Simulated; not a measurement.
# Ca3GeO (Pm-3m): a soft mode frozen in, part 3 of 3

Which phase does Ca3GeO (Pm-3m) fall into along its unstable mode, and how much energy does it gain?

DFT PBEsol, scalar-relativistic, plane waves, PAW; PAW set soft_1.

So far. Step 5 (Energy along the mode, all amplitudes (two of the runs …): The lowest of the steps tried is at 0.22 Å, 1.23 meV/atom below the parent; the bottom of the well need not coincide with a step. Step 7 (The new phase in its own primitive cell): The largest force component left is 0.042 meV/Å and the pressure is 0.001 GPa, within the tolerances set. The cell now holds 20.39 Å³/atom. The relaxed cell has a = 6.598, c = 9.368 Å (conventional setting).

## Step 8: Modes of the new phase

A relaxed structure may still be a saddle point, so its zone-centre modes are computed. No field response is asked, and the gap on the mesh is small against the smearing.

input.yaml

```yaml
crystal:
  lattice:
    - [-3.2988093533, 3.2988093533, 4.6840306893]
    - [3.2988093533, -3.2988093533, 4.6840306893]
    - [3.2988093533, 3.2988093533, -4.6840306893]
  atoms:
    - { symbol: Ca, position: [0.7754826536, 0.2754826536, 0.0509653072] }
    - { symbol: Ca, position: [0.2245173464, 0.7245173464, 0.9490346928] }
    - { symbol: Ca, position: [0.2754826536, 0.2245173464, 0.5] }
    - { symbol: Ca, position: [0.7245173464, 0.7754826536, 0.5] }
    - { symbol: Ca, position: [0.75, 0.75, 0.0] }
    - { symbol: Ca, position: [0.25, 0.25, 0.0] }
    - { symbol: Ge, position: [0.75, 0.25, 0.5] }
    - { symbol: Ge, position: [0.25, 0.75, 0.5] }
    - { symbol: O, position: [0.0, 0.0, 0.0] }
    - { symbol: O, position: [0.5, 0.5, 0.0] }
kpoints:
  mp_grid: { grid: [8, 8, 8] }
hamiltonian:
  xc: pbesol
  pseudopotentials: { kind: paw, paw: { folder: soft_1 }, xc_functional: pbe }
scf:
  occupations: { method: methfessel_paxton, width: 0.2 }
output:
  eigenvalues: true
phonons:
  method: dfpt
```

Run with:

```bash
> dft run input.yaml --threads 4 --pin off --max-ram 10240MiB --backend cpu --events-out ev --progress --plain --runs-dir out
```

Numbers of over 12 decimals in the logs are rounded to 6 here.

The log of the run:

```text
[...]
Crystal: 10 atoms, lattice volume = 203.889 Å³
Basis set: ecut = 420 eV, 3967 PW (Γ), exchange–correlation on 96×96×96 points (8 copies of the dense FFT grid, shifted against one another)
Bands: 60, of which v1, the nominal top of the filled ones, is band 50 counted from 1 (49 counted from 0)
Symmetry: 16 space group operations
k-points: 260 of 512 (irreducible under 1 space group operation, time reversal used)
[...]
SCF iter   1: F=—  HF=-20407.503723 eV  |F-HF|=—  |Δ(HF+E_count)|=         —  Δρ=1.12e-1  dr2=2.67e1  ethr=3.10e-3  ⟨swp⟩=10.0  Hψ=68818  notcnv=0
[...]
SCF iter  14: F=-20402.339940 eV  HF=-20402.339940 eV  |F-HF|=0.00e0  |Δ(HF+E_count)|=    0.00e0  S|Δr|=    0.00e0  Δρ=4.10e-8  dr2=3.19e-12  ethr=1.00e-12  ⟨swp⟩=13.8  Hψ=78512  notcnv=0
SCF 1 converged in 14 iterations: F = -20402.339940 eV  dr2 = 3.19e-12
[...]
DFPT response loops at Γ: preconditioner auto → Kerker (q_TF=auto, 2.423 Å⁻¹) (partly filled bands, converged f_vac=0.000); β = 1.00, the filter's whole step (`scf.mixing.beta` (0.50) is not read by the response loops under this deck's `scf.mixing.preconditioner`; to damp them name `kerker` or `kerker_dos`, under which they read `scf.mixing.beta`, and type it under 1.00, their step now; both keys bind the ground state too); Broyden in place of MSR1
the response loops of the zone centre start from zero, take more passes and end by a threshold: the memory limit or budget leaves too little room for the subspace of the ground state's own states beside the solves, or none could be made (phonons.method)
SCF converged after 14 iterations
[...]
Free energy (F): -20402.339940 eV
[...]
Internal energy: -20402.340583 eV  (E = F + TS)
E sigma→0 (E₀):  -20402.340100 eV
Entropy (-TS):   0.000643 eV (0.064 meV/atom)
Fermi energy:    9.338390 eV
[...]
--- Band table (eV; the first three rows and the last of 260) ---
  k-point 0: bands = [... 46 lower, 7.8679, 9.3200, 9.3207, 9.3207, 9.3574, 9.3647, 10.1019, 10.1019, ... 6 higher]
  k-point 1: bands = [... 46 lower, 7.9008, 8.2920, 9.0604, 9.0693, 9.4815, 9.9435, 10.1482, 10.4728, ... 6 higher]
  k-point 2: bands = [... 46 lower, 7.4545, 8.0495, 8.7108, 8.7363, 9.8226, 10.2891, 10.4233, 10.7168, ... 6 higher]
  k-point 259: bands = [... 46 lower, 7.1434, 8.2249, 8.4889, 8.4889, 10.5204, 10.6876, 11.2612, 11.4393, ... 6 higher]
--- Phonons (Γ-DFPT): 8 representative perturbations + reference, on 260 of 512 k-points (Σ response iterations 68) ---
  k mesh reduced under 1 symmetry operation, with k and −k counted as one. Each operation leaves every solved perturbation unchanged. A smaller set is not used because it would not reduce the number of displacements times k-points to solve
  ASR residual: 4.240e-5 → 0.000e0 eV/Å²; symmetrization residual: 1.865e-5 eV/Å²
  ASR residual per site (eV/Å²): 1.52e-5 1.52e-5 1.52e-5 1.52e-5 1.53e-5 1.53e-5 2.69e-5 2.69e-5 4.24e-5 4.24e-5
  Γ frequencies (cm⁻¹): -11.10 -11.10 0.00 0.00 0.00 57.83 118.08 118.08 118.66 118.66 125.19 125.69 138.85 138.85 142.78 197.56 197.71 217.77 217.77 223.69 261.47 261.61 261.61 332.86 332.86 334.21 363.85 379.36 379.36 381.87
  non-analytic LO–TO correction: not included (Born effective charges unavailable; polar crystals: no LO–TO splitting at Γ)
```

It took 23 min on 4 threads of Intel Xeon Platinum 8488C (Sapphire Rapids), shared host; peak memory 6.8 GiB.

This step gave:

```
sum-rule residual before enforcement                    : 4.24e-5 eV/Å²
point group                                             : 4/mmm
highest optical mode at the zone centre (no LO-TO term) : 381.9 cm⁻¹
lowest optical zone-centre mode                         : -11.1 cm⁻¹
```

Patterns of degenerate modes are one choice out of their space. Modes at Γ, with each element's share of the kinetic energy (negative means imaginary):

```csv
mode,frequency (cm⁻¹),symmetry,Ca %,Ge %,O %
1,-11.1,Eg,100,0,0
2,-11.1,Eg,100,0,0
3,0.0,acoustic,58,35,8
4,0.0,acoustic,58,35,8
5,0.0,acoustic,58,35,8
6,57.8,A1g,100,0,0
7,118.1,Eu,36,63,1
8,118.1,Eu,36,63,1
9,118.7,Eg,0,100,0
10,118.7,Eg,0,100,0
11,125.2,B2g,0,100,0
12,125.7,A2u,34,65,1
13,138.8,Eu,98,2,0
14,138.8,Eu,98,2,0
15,142.8,B1u,100,0,0
16,197.6,A2g,100,0,0
17,197.7,B1g,100,0,0
18,217.8,Eg,100,0,0
19,217.8,Eg,100,0,0
20,223.7,B2g,100,0,0
21,261.5,A2u,89,0,10
22,261.6,Eu,90,0,10
23,261.6,Eu,90,0,10
24,332.9,Eu,18,0,81
25,332.9,Eu,18,0,81
26,334.2,A2u,19,0,81
27,363.9,A2g,100,0,0
28,379.4,Eu,0,0,100
29,379.4,Eu,0,0,100
30,381.9,A1u,0,0,100
```

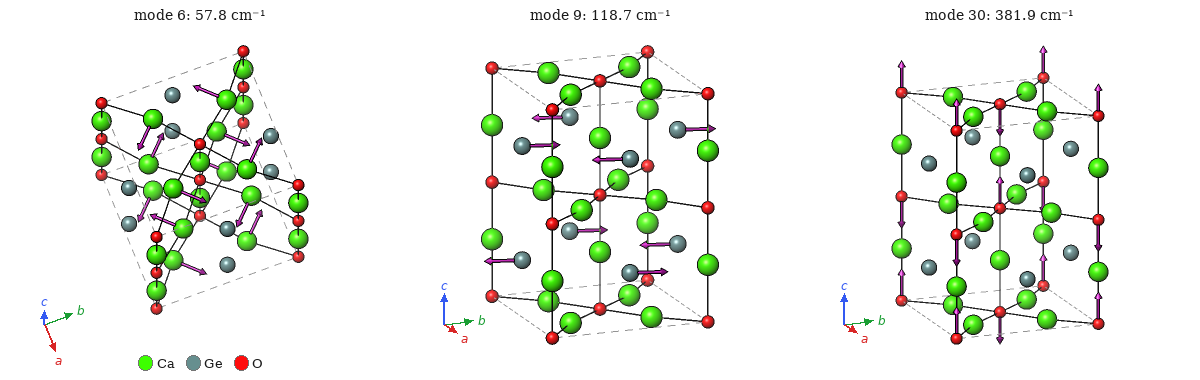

Displacement patterns of modes 6, 9 and 30 at Γ; arrows are exaggerated. Some periodic images of atoms are drawn too.

Before it was imposed, the acoustic sum rule was missed by 4.2e-5 eV/Å². Small misses are needed for a sound result but don't prove that mesh and cutoff are converged. The lowest optical mode is imaginary, 11.1i cm⁻¹, so the energy falls along it.

## Step 9: Outcome

| Item | Value |
| --- | --- |
| unstable mode of the parent | q = (-0.5, -0.5, -0.5), 40i cm⁻¹ |
| depth at the lowest point sampled | 1.23 meV/atom |
| largest atomic shift at that point | 0.22 Å |
| space group reached (within 0.01 Å) | I4/mcm |
| energy gained over the parent (first relaxation, on the mesh of the frozen mode) | 1.32 meV/atom |
| volume per atom, phase reached | 20.4 Å³ |
| gap on the k-mesh, phase reached | 0.0366 eV |
| lowest optical zone-centre mode, phase reached | -11.1 cm⁻¹ |
| highest optical mode at the zone centre (no LO-TO term), phase reached | 382 cm⁻¹ |

Along this mode the structure falls into I4/mcm, 1.32 meV/atom below the parent. At the parent's cell the well is 1.232 meV/atom deep on the steps tried, with its lowest point at a shift of 0.22 Å. Relaxing atoms and cell changes the gain by +0.09 meV/atom against the lowest step (energies at zero smearing). The new phase still has an imaginary mode at the zone centre of its cell, so it is a saddle point on the way to a lower structure. Of the 4 patterns followed to their end from this parent, this one ends 0.105 meV/atom above the lowest, R-3c. Another end point lies within 1 meV/atom; how such a difference moves with mesh and cutoff was not tested. Each path keeps the symmetry of its pattern, so a lower phase may lie along a pattern not tried. With no gap, or one that is small against the smearing, the frequencies hang on the k mesh and the smearing, most of all near Kohn anomalies. The PAW files were made for PBE and serve the other functionals too.

[Logs are printed without paths, hosts, clocks, repeated set-up lines and the standing remarks that a program may print on its own settings, such as how far it seeks lower states.]

[Hosts, paths, dates, database ids (printed as entryN), source tags and the programs' standing remarks are cut or masked in the printed files.]
